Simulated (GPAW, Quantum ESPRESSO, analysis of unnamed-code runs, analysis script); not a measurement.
# Where Y_Al puts its levels in AlN (P6_3mc) (Quantum ESPRESSO)

Aim: transition levels and formation energies of Y_Al in AlN (P6_3mc), from a cell of 72 host atoms with 1 Al taken out and 1 Y put in.

Program: Quantum ESPRESSO 7.5. Level of theory: Quantum ESPRESSO plane-wave DFT, PBEsol, GBRV 1.5 PBEsol potentials. Results are calculated unless marked as measured.

## 1. The starting structure

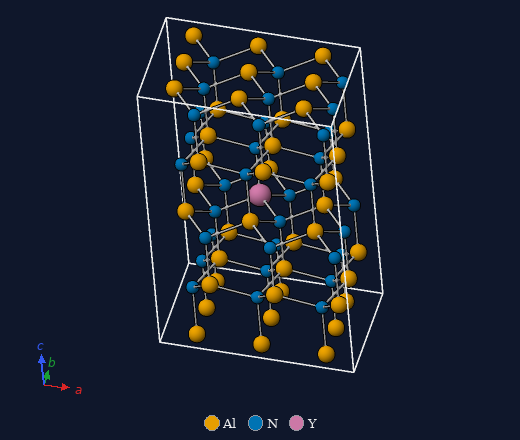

The cell as given, slightly off an axis (aluminium orange, nitrogen blue, yttrium pink). Some periodic images of atoms are drawn too.

The cell holds 72 atoms: 35 Al, 36 N and 1 Y. Its edges and angles: a = 9.345 Å, b = 9.345 Å, c = 9.978 Å, α = 90.0°, β = 90.0°, γ = 120.0°. It derives from AlN (space group P6_3mc). Nearest the centre at fractional (0.444, 0.556, 0.500): Y34 at 0.00 Å, N11 at 1.89 Å, N43 at 1.89 Å, N35 at 1.89 Å, N40 at 1.90 Å, Al9 at 3.08 Å, Al13 at 3.08 Å, Al41 at 3.08 Å.

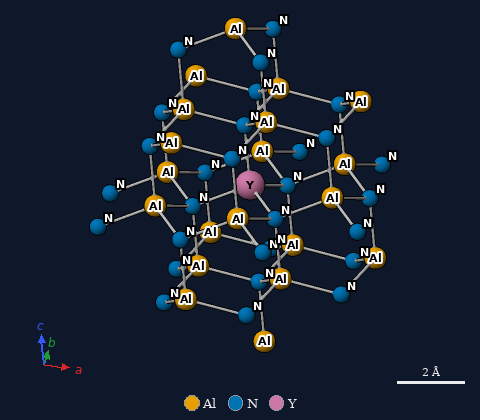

The atoms within 5 Å of the centre.

Structure file:

```xyz
72
Lattice="9.3450 0.0000 0.0000 -4.6725 8.0930 0.0000 0.0000 0.0000 9.9778" Properties=species:S:1:pos:R:3 pbc="T T T"
Al    1.5575    0.8992    2.4901
Al    0.0000    1.7984    4.9845
N     1.5575    0.8992    4.3946
N     0.0000    1.7984    1.9002
Al    1.5575    0.8992    7.4790
Al    0.0000    1.7984    9.9734
N     1.5575    0.8992    9.3835
N     0.0000    1.7984    6.8891
Al    0.0000    3.5969    2.4901
Al   -1.5575    4.4961    4.9845
N     0.0000    3.5969    4.3946
N    -1.5575    4.4961    1.9002
Al    0.0000    3.5969    7.4790
Al   -1.5575    4.4961    9.9734
N     0.0000    3.5969    9.3835
N    -1.5575    4.4961    6.8891
Al   -1.5575    6.2945    2.4901
Al   -3.1150    7.1938    4.9845
N    -1.5575    6.2945    4.3946
N    -3.1150    7.1938    1.9002
Al   -1.5575    6.2945    7.4790
Al   -3.1150    7.1938    9.9734
N    -1.5575    6.2945    9.3835
N    -3.1150    7.1938    6.8891
Al    4.6725    0.8992    2.4901
Al    3.1150    1.7984    4.9845
N     4.6725    0.8992    4.3946
N     3.1150    1.7984    1.9002
Al    4.6725    0.8992    7.4790
Al    3.1150    1.7984    9.9734
N     4.6725    0.8992    9.3835
N     3.1150    1.7984    6.8891
Al    3.1150    3.5969    2.4901
Y     1.5575    4.4961    4.9845
N     3.1150    3.5969    4.3946
N     1.5575    4.4961    1.9002
Al    3.1150    3.5969    7.4790
Al    1.5575    4.4961    9.9734
N     3.1150    3.5969    9.3835
N     1.5575    4.4961    6.8891
Al    1.5575    6.2945    2.4901
Al    0.0000    7.1938    4.9845
N     1.5575    6.2945    4.3946
N     0.0000    7.1938    1.9002
Al    1.5575    6.2945    7.4790
Al    0.0000    7.1938    9.9734
N     1.5575    6.2945    9.3835
N     0.0000    7.1938    6.8891
Al    7.7875    0.8992    2.4901
Al    6.2300    1.7984    4.9845
N     7.7875    0.8992    4.3946
N     6.2300    1.7984    1.9002
Al    7.7875    0.8992    7.4790
Al    6.2300    1.7984    9.9734
N     7.7875    0.8992    9.3835
N     6.2300    1.7984    6.8891
Al    6.2300    3.5969    2.4901
Al    4.6725    4.4961    4.9845
N     6.2300    3.5969    4.3946
N     4.6725    4.4961    1.9002
Al    6.2300    3.5969    7.4790
Al    4.6725    4.4961    9.9734
N     6.2300    3.5969    9.3835
N     4.6725    4.4961    6.8891
Al    4.6725    6.2945    2.4901
Al    3.1150    7.1938    4.9845
N     4.6725    6.2945    4.3946
N     3.1150    7.1938    1.9002
Al    4.6725    6.2945    7.4790
Al    3.1150    7.1938    9.9734
N     4.6725    6.2945    9.3835
N     3.1150    7.1938    6.8891
```

Screening for the image-charge correction: ε∞ = (4.51, 4.51, 4.73) along x, y and z, ε0 = (8.19, 8.19, 9.69) along x, y and z, from a response run on this crystal (DFPT, PBEsol, ph.x of Quantum ESPRESSO) at that run's own cell.

The cell's shortest repeat is 9.3 Å.

## 2. Quantum ESPRESSO: the charge states

Each charge needs its own total energy at its own relaxed structure. The first state starts from small random displacements of the atoms near the defect, and the others from the structure of a charge already relaxed. A uniform background keeps charged cells neutral.

Method: Quantum ESPRESSO plane-wave DFT, PBEsol, GBRV 1.5 PBEsol potentials. One state in full; the table below says how the others differ.

pw.in

```
&CONTROL
  calculation = 'relax'
  prefix = 'pwscf'
  outdir = './tmp'
  pseudo_dir = './pseudo'
  tprnfor = .true.
  disk_io = 'low'
  nstep = 70
  forc_conv_thr = 0.00097
  etot_conv_thr = 0.0001
/
&SYSTEM
  ibrav = 0
  nat = 72
  ntyp = 3
  ecutwfc = 40
  ecutrho = 324
  nbnd = 153
  occupations = 'fixed'
  nspin = 2
  starting_magnetization(1) = 0.1667
  starting_magnetization(2) = 0.1
  starting_magnetization(3) = 0.0455
  tot_magnetization = 1
  tot_charge = -1
  nosym = .true.
/
&ELECTRONS
  conv_thr = 7d-08
  electron_maxstep = 100
  mixing_beta = 0.3
/
&IONS
  ion_dynamics = 'bfgs'
/
ATOMIC_SPECIES
Al    26.9815 al_pbesol_v1.uspp.F.UPF
N     14.0070 n_pbesol_v1.2.uspp.F.UPF
Y     88.9058 y_pbesol_v1.4.uspp.F.UPF
CELL_PARAMETERS angstrom
   9.3449669907   -0.0000000009    0.0000000000
  -4.6724836458    8.0929788935    0.0000000000
   0.0000000000    0.0000000000    9.9778323650
ATOMIC_POSITIONS crystal
Al     0.2221128081    0.1109215620    0.2495281979
Al     0.1056577698    0.2188237136    0.4991014900
[... 6 atom lines left out ...]
Al     0.2154929898    0.4413044851    0.2440012896
[... 1 atom line left out ...]
N      0.1929152577    0.4303076695    0.4302231686
[... 1 atom line left out ...]
Al     0.2193259978    0.4430483145    0.7572083813
[... 20 atom lines left out ...]
Y      0.4447043451    0.5550493378    0.4958920432
N      0.5699120123    0.4298689000    0.4300801799
N      0.4448055186    0.5554590557    0.1959012401
Al     0.5568560589    0.4429888479    0.7573474952
[... 2 atom lines left out ...]
N      0.4445540002    0.5553474988    0.7149269712
Al     0.5588762805    0.7847195113    0.2440555581
[... 1 atom line left out ...]
N      0.5694564595    0.8069866030    0.4303630962
[... 1 atom line left out ...]
Al     0.5567783807    0.7806191390    0.7572432132
[... 20 atom lines left out ...]
Al     0.7809175211    0.8941155282    0.4991420085
[... 5 atom lines left out ...]
N      0.7767485409    0.8881265798    0.6906899632
K_POINTS crystal
1
0.25 0.25 0.25 1.0
```

pp_potential.in

```
&INPUTPP
  prefix = 'pwscf'
  outdir = './tmp'
  filplot = 'potential.dat'
  plot_num = 11
/
&PLOT
  nfile = 1
  filepp(1) = 'potential.dat'
  iflag = 3
  output_format = 6
  fileout = 'potential.cube'
/
```

Started as:

```sh
OMP_NUM_THREADS=1 mpirun -n 4 pw.x -in pw.in > pw.out
OMP_NUM_THREADS=1 mpirun -n 4 pp.x -in pp_potential.in > pp_potential.out
```

Output:

```text
[shortened: banners, details of potentials and solvers, and blank lines are left out]
     Message from routine setup:
     the system is metallic, specify occupations
     one sub-group per band group will be used
     scalapack distributed-memory algorithm (size of sub-group:  2*  2 procs)
     bravais-lattice index     =            0
     lattice parameter (alat)  =      17.6594  a.u.
     unit-cell volume          =    5092.3587 (a.u.)^3
     number of atoms/cell      =           72
     number of atomic types    =            3
     number of electrons       =       297.00 (up: 149.00, down: 148.00)
     number of Kohn-Sham states=          153
     kinetic-energy cutoff     =      40.0000  Ry
     charge density cutoff     =     324.0000  Ry
     scf convergence threshold =      7.0E-08
     mixing beta               =       0.3000
     number of iterations used =            8  plain     mixing
     energy convergence thresh.=      1.0E-04
     force convergence thresh. =      9.7E-04
     Exchange-correlation= SLA  PW   PSX  PSC
                           (   1   4  10   8   0   0   0)
     nstep                     =           70
     crystal axes: (cart. coord. in units of alat)
               a(1) = (   1.000000  -0.000000   0.000000 )
               a(2) = (  -0.500000   0.866025   0.000000 )
               a(3) = (   0.000000   0.000000   1.067723 )
     PseudoPot. # 1 for Al read from file:
     al_pbesol_v1.uspp.F.UPF
     Pseudo is Ultrasoft + core correction, Zval =  3.0
[...]
PseudoPot. # 2 for N  read from file:
     n_pbesol_v1.2.uspp.F.UPF
     Pseudo is Ultrasoft + core correction, Zval =  5.0
[...]
energy             old  =   -1056.0631339891 Ry
     energy             new  =   -1056.0631509714 Ry
     CASE: energy            _new < energy            _old
     new trust radius        =       0.0034267106 bohr
[...]
ATOMIC_POSITIONS (crystal)
Al               0.2220623042        0.1106829993        0.2500032214
[...]
Self-consistent Calculation
     iteration #  1     ecut=    40.00 Ry     beta= 0.30
     total energy              =   -1056.06316499 Ry
     estimated scf accuracy    <       0.00001021 Ry
     total magnetization       =     1.00 Bohr mag/cell
[...]
iteration #  7     ecut=    40.00 Ry     beta= 0.30
[...]
k = 0.2500 0.4330 0.2341 ( 21770 PWs)   bands (ev):
   -31.4997 -12.1769 -12.0933 -12.0019  -7.6625  -7.3622  -7.2890  -7.1719
[...]
k = 0.2500 0.4330 0.2341 ( 21770 PWs)   bands (ev):
   -31.4140 -12.1127 -12.0161 -11.8371  -7.6555  -7.3565  -7.2819  -7.1626
[...]
highest occupied, lowest unoccupied level (ev):    11.5689   12.1557
!    total energy              =   -1056.06316492 Ry
     estimated scf accuracy    <          5.8E-10 Ry
[...]
total magnetization       =     1.00 Bohr mag/cell
     absolute magnetization    =     1.06 Bohr mag/cell
     convergence has been achieved in   7 iterations
     Forces acting on atoms (cartesian axes, Ry/au):
     atom    1 type  1   force =     0.00018067    0.00020337   -0.00013495
[...]
Total force =     0.002568     Total SCF correction =     0.000052
[...]
bfgs converged in  21 scf cycles and  20 bfgs steps
[...]
End of BFGS Geometry Optimization
     Final energy             =   -1056.0631649180 Ry
[...]
ATOMIC_POSITIONS (crystal)
Al               0.2220623042        0.1106829993        0.2500032214
[...]
JOB DONE.
```

Wall time 33 min (4 MPI ranks of Arm Neoverse V2, shared host); peak memory 2.4 GiB; 2.2 h of CPU time.

The runs, on 4 MPI ranks of Arm Neoverse V2, shared host:

| charge | moment held (μB) | k-points | occupations | outcome | force calls | largest force component (eV/Å) | time |
| --- | --- | --- | --- | --- | --- | --- | --- |
| 0 | no spin | one point at (¼, ¼, ¼) | fixed | converged | 11 | 0.018 | 8.1 min |
| −1 | 1 | one point at (¼, ¼, ¼) | fixed | converged | 21 | 0.017 | 33 min |
| +1 | 1 | one point at (¼, ¼, ¼) | fixed | converged | 14 | 0.021 | 24 min |

## 3. Corrections and levels

A charged cell interacts with its periodic copies and the background. The energy of a point charge, screened by the host's static dielectric constant, removes the leading part. The potential at far atoms (Gaussian weight of 0.7 Å), less the host's and less the model's, gives a shift, which enters times the charge.

The host is the defect-free supercell at the same k-points; band edges come from the unit cell, dense mesh. Chemical potentials: Al (fcc), N (N2 molecule) and Y (hcp), in the same program.

Quantum ESPRESSO, by state, in eV:

| charge | moment (μB) | energy over the host, electrons at the valence top | point-charge term | shift at far sites | its spread | correction |
| --- | --- | --- | --- | --- | --- | --- |
| 0 | 0 | -1168.47 | 0.000 | 0.218 | 0.046 | 0.000 |
| −1 | 1 | -1163.61 | 0.261 | 0.267 | 0.078 | -0.006 |
| +1 | 1 | -1168.78 | 0.261 | 0.183 | 0.062 | 0.444 |

Potentials at atomic sites for charge −1, some of the atoms:

| atom | distance from the model charge, at the starting site (Å) | potential less the host's (eV) | point-charge model (eV) |
| --- | --- | --- | --- |
| N40 | 2.172 | 0.228 | 0.306 |
| Al58 | 3.060 | 0.575 | 0.059 |
| Al9 | 3.145 | 0.247 | 0.059 |
| Al10 | 3.175 | 0.307 | 0.044 |
| N16 | 3.644 | 0.197 | -0.009 |
| N72 | 3.703 | 0.266 | -0.014 |
| Al69 | 4.383 | 0.197 | -0.064 |
| N60 | 4.426 | 0.197 | -0.067 |
| N27 | 4.786 | 0.128 | -0.047 |
| Al57 | 5.339 | 0.265 | -0.085 |
| Al61 | 5.366 | 0.179 | -0.086 |
| N71 | 5.684 | 0.128 | -0.112 |
| Al14 | 5.881 | 0.130 | -0.104 |
| N20 | 6.220 | 0.198 | -0.110 |
| Al22 | 7.336 | 0.128 | -0.130 |

Levels between the charges obtained, the lowest state of each, in eV from the valence top:

```csv
level,corrected,uncorrected
(+1/0),-0.134,0.310
(0/−1),4.854,4.861
```

Limit set by the element alone; other compounds of these elements are not counted. Chemical potentials from the elements' reference states: Al 0.00 eV, N -2.98 eV, Y 0.00 eV. Formation energy by charge state (Al-rich; gap 4.08 eV):

```csv
charge,at valence top (eV),at conduction bottom (eV),correction included (eV)
+1,1.63,5.71,0.44
0,1.50,1.50,0.00
−1,6.35,2.28,-0.01
```

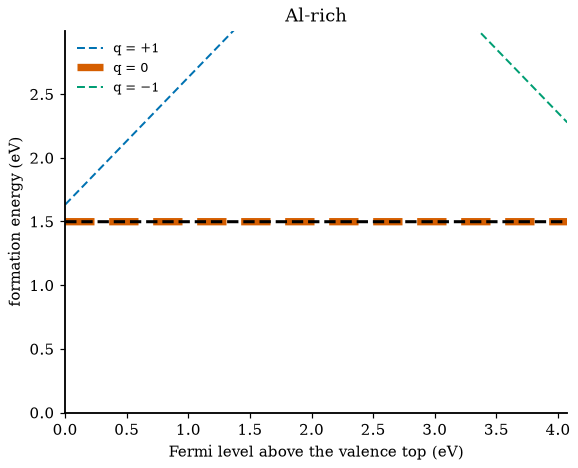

Formation energy against Fermi level; the thick line follows the lowest charge state.

Limit set by the element alone; other compounds of these elements are not counted. Chemical potentials from the elements' reference states: N 0.00 eV, Al -2.98 eV, Y 0.00 eV. Formation energies (N-rich), with the Fermi level at the valence top and at the conduction bottom (gap 4.08 eV):

```csv
charge,at valence top (eV),at conduction bottom (eV),correction included (eV)
+1,-1.35,2.72,0.44
0,-1.49,-1.49,0.00
−1,3.37,-0.71,-0.01
```

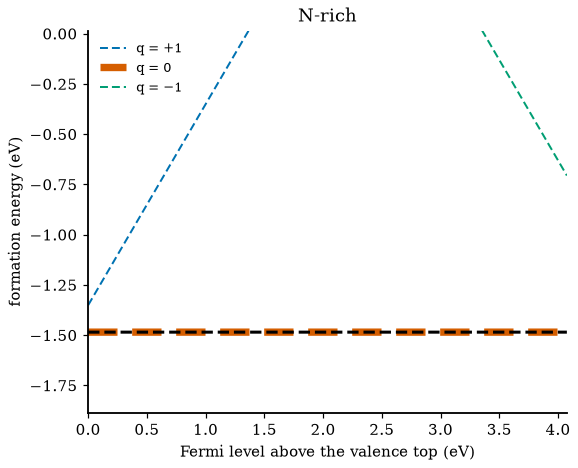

Formation energy against Fermi level; the thick line follows the lowest charge state.

## 4. Results

```
gap of the host                                                                                       : 4.08 eV
formation energy at charge 0, Fermi level at the valence top, the exchanged atoms from their elements : 1.50 eV
```

With Quantum ESPRESSO, Y_Al has no stable level inside the gap between charges −1 and +1 (the lowest state changes at (+1/0) -0.13 and (0/−1) 4.85 eV), in a gap of 4.08 eV. The largest correction, 0.444 eV at charge +1, is 0.261 eV from the point charge and 0.183 eV from the shift. Of the steps between neighbouring charges, (+1/0) (-0.13 eV) and (0/−1) (4.85 eV) lie outside the gap. Where such a step puts a carrier into a host band, it costs more at these k-points than at the band edge (no band-filling term is applied), and its value means little; where the carrier stays bound, the too small gap or a large relaxation puts the step outside. At this k-point the host supercell misses the unit cell's energy on a dense mesh by 0.016 eV an atom, so the levels may move on a mesh. At charge +1 the lowest empty level stands within 0.1 eV of the host's valence top or under it, so that hole isn't clearly bound. Under N-rich conditions the lowest formation energy of the charges run is negative for Fermi levels from 0.00 to 4.08 eV. The foreign element is taken from its own standard phase; compounds that it forms with the host's elements would lower its chemical potential, for oxides and fluorides by several eV, and raise these energies as much. Where the chemical potentials rest on the N2 molecule, as in the limit rich in that element, it is taken at 0 K, with no correction of the binding and no zero-point energy. Limits: one k-point off the zone centre stands for the whole zone; PBEsol makes the gap too small and tends to spread out bound carriers.

[Logs are printed without paths, hosts, clocks, repeated set-up lines and the standing remarks that a program may print on its own settings, such as how far it seeks lower states.]

[Hosts, paths, dates, database ids (printed as entryN), source tags and the programs' standing remarks are cut or masked in the printed files.]

[Where a table of states has a column of steps, it counts the stored structures, which are thinned; the runs took as many ionic steps or more.]

[For some hosts the program warned that the k-mesh of the response run may be too coarse for force constants and the static dielectric constant; such warnings are not shown here.]
